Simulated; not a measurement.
**Run report: GaSb, single-point calculation**

System: GaSb (2 atoms in the cell).
Method: DFT, PBE, dispersion d3bj, plane waves, PAW, no spin polarisation.

The structure derives from an entry of the Crystallography Open Database. Figures and captions count atoms from 1; the log counts them from 0 in places.

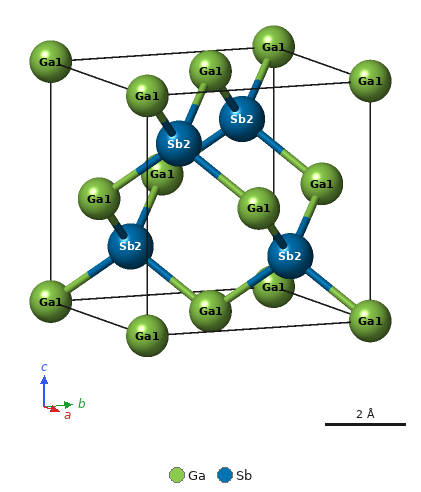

*The structure as given in the input (ball-and-stick view of the cell 4 times as large as that of the calculation, set on its symmetry axes, seen slightly off an axis; atoms are numbered from 1 in the order of the input).*

### Input
```yaml
crystal:
  lattice:
    - [0.0, 3.0590005565, 3.0590005565]
    - [3.0590005565, 0.0, 3.0590005565]
    - [3.0590005565, 3.0590005565, 0.0]
  atoms:
    - { symbol: Ga, position: [0.0, 0.0, 0.0] }
    - { symbol: Sb, position: [0.75, 0.75, 0.75] }
basis:
  ecutwfc: 420
  ecutrho_ratio: 4
  precision: f64
kpoints:
  mp_grid: { grid: [10, 10, 10] }
hamiltonian:
  xc: pbe
  dispersion: d3bj
scf:
  occupations: { method: methfessel_paxton, width: 0.2 }
  eigensolver: { kind: davidson }
output:
  forces: true
  stress: true
  write_density: true
  write_potential: true
  elf: true
  volumetric_format: npy
```

Run on 4 threads of Intel Xeon @ 2.50GHz (Skylake/Cascade Lake), 189 GiB of memory available, shared host.

Command:
```bash
dft run input.yaml --threads 4 --pin off --max-ram 8192MiB --backend cpu --events-out ev --progress --plain --runs-dir out
```

### The program's output
```
Engine: dft, x86_64-unknown-linux-gnu
Pseudopotentials: kind: paw
Pseudopotential: Ga, paw, valence charge 13, recommended cutoff 420 eV (normal), Ga.paw
Pseudopotential: Sb, paw, valence charge 15, recommended cutoff 420 eV (normal), Sb.paw
Functional definition: PBE
  parameter kappa = 0.804
  parameter beta = 0.06672455060314922
  exchange = pbe_x(kappa = kappa, mu = beta*pi^2/3)
  correlation = pbe_c(beta = beta)
Crystal: 2 atoms, lattice volume = 57.249 Å³
Basis set: ecut = 420 eV, 1139 PW (Γ), exchange–correlation on 60×60×60 points (8 copies of the dense FFT grid, shifted against one another)
Bands: 18, of which v1, the nominal top of the filled ones, is band 14 counted from 1 (13 counted from 0)
Symmetry: 24 space group operations
Space group: F-43m (ITA 216), of the structure as read, at distance tolerance 3.9e-5 Å
k-points: 47 of 1000 (time reversal used)
Non-local potential: Ga, projectors of the file, l = 0: 2, l = 1: 2, l = 2: 3, l = 3: 1
Non-local potential: Sb, projectors of the file, l = 0: 2, l = 1: 2, l = 2: 2, l = 3: 2
PAW form: soft (Blöchl's): semilocal exchange-correlation on the pseudo side does not see the compensation charge
PAW one-centre angular grid: Ga, 590 points (default); XC on 64 Gauss nodes
PAW one-centre angular grid: Sb, 590 points (default); XC on 64 Gauss nodes
Initial density: superposition of atomic densities (neutral atoms: chi_scale 0, normalization atom), corrected by the library's trained network
Initial wavefunctions: pseudopotential atomic-orbital guess
Functional: x = pbe(κ = 0.804, μ = 0.2195149727645171), c = pbe(β = 0.06672455060314922)
SCF iter   1: F=—  HF=-10268.483927 eV  |F-HF|=—  |Δ(HF+E_count)|=         —  Δρ=1.27e-3  dr2=1.88e-3  ethr=1.77e-3  ⟨swp⟩=6.6  Hψ=3290  notcnv=0
preconditioner: auto → Kerker (q_TF=auto, 2.422 Å⁻¹)  [metal: Δε(μ)=0.030 eV  Ē_g=14.584 eV  σ=0.200 eV  W_gap=0.12  n_scr=14 (ndim 8)  ℏωp=20.8 eV  f_vac=0.091  D(μ)=0.06/eV (n_scr^D=0)]
SCF iter   2: F=—  HF=-10268.484483 eV  |F-HF|=—  |Δ(HF+E_count)|=   5.57e-4  S|Δr|=    0.00e0  Δρ=8.33e-4  dr2=8.88e-4  ethr=6.71e-6  ⟨swp⟩=3.4  Hψ=2155  notcnv=0
iter 3 solved again at ethr=2.68e-7 eV; its pass at ethr=3.17e-6 eV (dr2=7.49e-5 eV) is discarded
SCF iter   3: F=—  HF=-10268.484493 eV  |F-HF|=—  |Δ(HF+E_count)|=   9.58e-6  S|Δr|=    0.00e0  Δρ=3.01e-4  dr2=7.63e-5  ethr=2.68e-7  ⟨swp⟩=3.0  Hψ=3335  notcnv=0
SCF iter   4: F=—  HF=-10268.484499 eV  |F-HF|=—  |Δ(HF+E_count)|=   6.23e-6  S|Δr|=    0.00e0  Δρ=1.83e-4  dr2=3.90e-5  ethr=2.68e-7  ⟨swp⟩=4.0  Hψ=2117  notcnv=0
SCF iter   5: F=—  HF=-10268.484530 eV  |F-HF|=—  |Δ(HF+E_count)|=   3.13e-5  S|Δr|=    0.00e0  Δρ=5.84e-5  dr2=3.53e-6  ethr=1.39e-7  ⟨swp⟩=3.0  Hψ=1698  notcnv=0
SCF iter   6: F=—  HF=-10268.484537 eV  |F-HF|=—  |Δ(HF+E_count)|=   6.74e-6  S|Δr|=    0.00e0  Δρ=3.16e-5  dr2=3.62e-7  ethr=1.26e-8  ⟨swp⟩=4.0  Hψ=2177  notcnv=0
SCF iter   7: F=-10268.484538 eV  HF=-10268.484538 eV  |F-HF|=1.37e-7  |Δ(HF+E_count)|=   6.02e-7  S|Δr|=    0.00e0  Δρ=8.22e-6  dr2=4.96e-8  ethr=1.29e-9  ⟨swp⟩=3.1  Hψ=1653  notcnv=0
SCF 1 converged in 7 iterations: F = -10268.484538 eV  dr2 = 4.96e-8
  Residual-converged pass: ⟨swp⟩=7.0  Hψ=4013  notcnv=0  max |occ|·‖R‖ = 9.9e-9 eV (tolerance 1.0e-8 eV)  dr2=4.93e-8  dr2_onsite=1.30e-8  max |Δocc| = 2.7e-8
  greatest PAW one-centre occupation: 0.995 electrons in one spin orbital (limit 2), on the Sb atom at site 1 (counted from 0), in its partial waves of l = 2
```

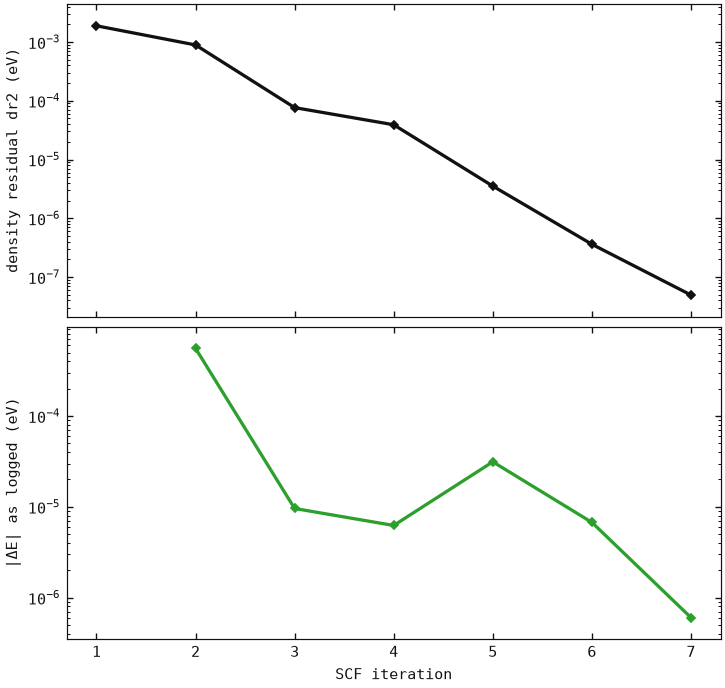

*Convergence of the self-consistent field: density residual dr2 and size of the energy change against the SCF iteration.*

The residual falls at every step.

```
SCF converged after 7 iterations
Stability not checked: this state was not tested for a lower state beside it, because cold or Methfessel-Paxton smearing, or corrected tetrahedra, fill the levels in a way that the test cannot read (fill_not_monotonic; see scf.lower_state_search)
Free energy (F): -10268.484538 eV
Harris-Foulkes:  -10268.484538 eV  (|F-HF|=1.37e-7)
Internal energy: -10268.485020 eV  (E = F + TS)
E sigma→0 (E₀):  -10268.484658 eV
Entropy (-TS):   0.000482 eV (0.241 meV/atom)
Fermi energy:    7.733959 eV
Step filling:    the computed levels leave a gap of 0.0340 eV = 0.2 smearing widths at the electron count; against every level under it full and every level over it empty, smearing changes F+E_penalty+E_count by +0.156 meV and its σ→0 estimate by +0.035 meV
--- Per-component energies (eV) ---
  E_band       = -260.967297
  E_kinetic    = 323.150190
  E_local      = -3913.691559  (includes V_loc(G=0)·N_el)
  E_nonlocal   = 787.154747
  E_hartree    = 1801.655431
  E_xc         = -207.430206
  E_vxc        = -154.110763  (∫ρ·V_xc dr)
  E_paw        = -6564.739669  (= ΣΔE_a)
  E_vpaw       = -906.777168  (= ΣTr[D̂ρ^β])
  E_aug_tail   = -0.000096  (compensation charges beyond the density's cutoff)
  E_ewald      = -2493.918684
  E_disp       = -0.665174  (pairwise vdW)
  E_smearing   = 0.000482  (= −TS)
  E_closure    = 0.000000  (closes the sum)
  Σ components = -10268.484538   (vs F -10268.484538, Δ=0.00e0)
--- Forces (eV/Å), atoms counted from 1 ---
  atom   1  Ga    -0.00000000     0.00000000     0.00000000
  atom   2  Sb     0.00000000    -0.00000000    -0.00000000
  max |Σ_I F_I| component: 5.55e-17 eV/Å
--- Stress (GPa, compression-positive) ---
        0.269188       0.000000       0.000000
        0.000000       0.269188       0.000000
       -0.000000       0.000000       0.269188
  P = ⅓ Tr σ = 0.2692 GPa (2.692 kbar)
--- Band table (eV; the first three rows and the last of 47) ---
  k-point 0: bands = ["-21.0539", "-21.0539", "-21.0539", "-21.0345", "-21.0345", "-7.2903", "-7.2903", "-7.2903", "-7.2409", "-7.2409", "-3.7693", "7.7079", "7.7079", "7.7079", "7.7419", "10.4961", "10.4961", "10.4961"]
  k-point 1: bands = ["-21.0538", "-21.0536", "-21.0536", "-21.0344", "-21.0344", "-7.2931", "-7.2890", "-7.2890", "-7.2410", "-7.2410", "-3.6664", "6.1226", "7.5368", "7.5368", "8.6847", "10.7317", "10.7317", "10.8879"]
  k-point 2: bands = ["-21.0536", "-21.0529", "-21.0529", "-21.0343", "-21.0343", "-7.3004", "-7.2859", "-7.2859", "-7.2414", "-7.2414", "-3.3671", "4.4645", "7.1844", "7.1844", "8.6541", "11.1858", "11.1858", "12.1470"]
  k-point 46: bands = ["-21.0540", "-21.0508", "-21.0479", "-21.0352", "-21.0324", "-7.3311", "-7.2709", "-7.2668", "-7.2476", "-7.2410", "-1.2819", "1.0300", "4.4284", "4.6323", "10.8247", "11.1273", "13.1255", "13.1263"]
```

### File rho_z.tsv
```
# z_ang	rho[e/angstrom^3]
# format = dft-planar-average/11
# lattice	0.000000000	3.059000557	3.059000557
# lattice	3.059000557	0.000000000	3.059000557
# lattice	3.059000557	3.059000557	0.000000000
# sites	2
# site	31	0.000000000	0.000000000	0.000000000
# site	51	4.588500835	4.588500835	4.588500835
0.000000	1.211340e0
0.144203	1.050354e0
0.288405	7.373731e-1
0.432608	4.510048e-1
0.576811	2.720944e-1
0.721013	1.801055e-1
0.865216	1.332732e-1
1.009419	1.067705e-1
1.153621	9.126222e-2
1.297824	8.302465e-2
1.442027	8.004418e-2
1.586229	8.149206e-2
1.730432	8.697780e-2
1.874635	9.699797e-2
2.018837	1.124486e-1
2.163040	1.351893e-1
2.307243	1.701172e-1
2.451445	2.271691e-1
2.595648	3.217846e-1
2.739851	4.663870e-1
2.884053	6.534158e-1
3.028256	8.428991e-1
3.172459	9.725215e-1
3.316661	9.947429e-1
3.460864	9.120915e-1
3.605067	7.814038e-1
3.749269	6.892859e-1
3.893472	7.170973e-1
4.037675	8.923303e-1
4.181877	1.121721e0
```

### File v_z.tsv
```
# z_ang	v_es[eV]	v_tot[eV]
# format = dft-planar-average/11
# xc	pbe
# density_cutoff_ev	1680
# datasets	Ga=:simpson_from_first_knot:soft	Sb=:simpson_from_first_knot:soft
# lattice	0.000000000	3.059000557	3.059000557
# lattice	3.059000557	0.000000000	3.059000557
# lattice	3.059000557	3.059000557	0.000000000
# sites	2
# site	31	0.000000000	0.000000000	0.000000000
# site	51	4.588500835	4.588500835	4.588500835
0.000000	2.382839e0	-8.115219e0
0.144203	3.329357e0	-6.752791e0
0.288405	4.223495e0	-5.373408e0
0.432608	5.050054e0	-4.000311e0
0.576811	5.875121e0	-2.577101e0
0.721013	6.753193e0	-1.088214e0
0.865216	7.683857e0	3.955533e-1
1.009419	8.591924e0	1.741422e0
1.153621	9.334944e0	2.781531e0
1.297824	9.809564e0	3.427303e0
1.442027	1.004037e1	3.740694e0
1.586229	1.006794e1	3.767082e0
1.730432	9.887833e0	3.485865e0
1.874635	9.465308e0	2.866147e0
2.018837	8.756540e0	1.869790e0
2.163040	7.801263e0	5.348029e-1
2.307243	6.725195e0	-1.012538e0
2.451445	5.667598e0	-2.626771e0
2.595648	4.716401e0	-4.187276e0
2.739851	3.901283e0	-5.606088e0
2.884053	3.208225e0	-6.845687e0
3.028256	2.601726e0	-7.916220e0
3.172459	2.002781e0	-8.890521e0
3.316661	1.356445e0	-9.816356e0
3.460864	7.494853e-1	-1.060437e1
3.605067	3.244569e-1	-1.112129e1
3.749269	1.727350e-1	-1.127056e1
3.893472	3.238760e-1	-1.100902e1
4.037675	7.746940e-1	-1.035059e1
4.181877	1.489371e0	-9.354692e0
```

### Summary

| quantity | value |
| --- | --- |
| outcome | converged |
| space group (tolerance 0.01 Å) | F-43m (216) |
| electrons treated | 28 |
| free energy | −10268.4845 eV |
| Fermi energy | 7.734 eV |
| pressure | 0.27 GPa |
| largest force (length of the vector) | under 0.001 eV/Å |
| wall time | 5.7 s (CPU time 17 s) |
| peak memory | 0.4 GiB |

Settings chosen away from the usual ones: scf.occupations.method = "methfessel_paxton", scf.occupations.width = 0.2, scf.eigensolver.kind = "davidson", basis.precision = "f64", hamiltonian.dispersion = "d3bj". These settings are looser than, or depart from, a standard set-up, so the numbers are not reference values for this system.
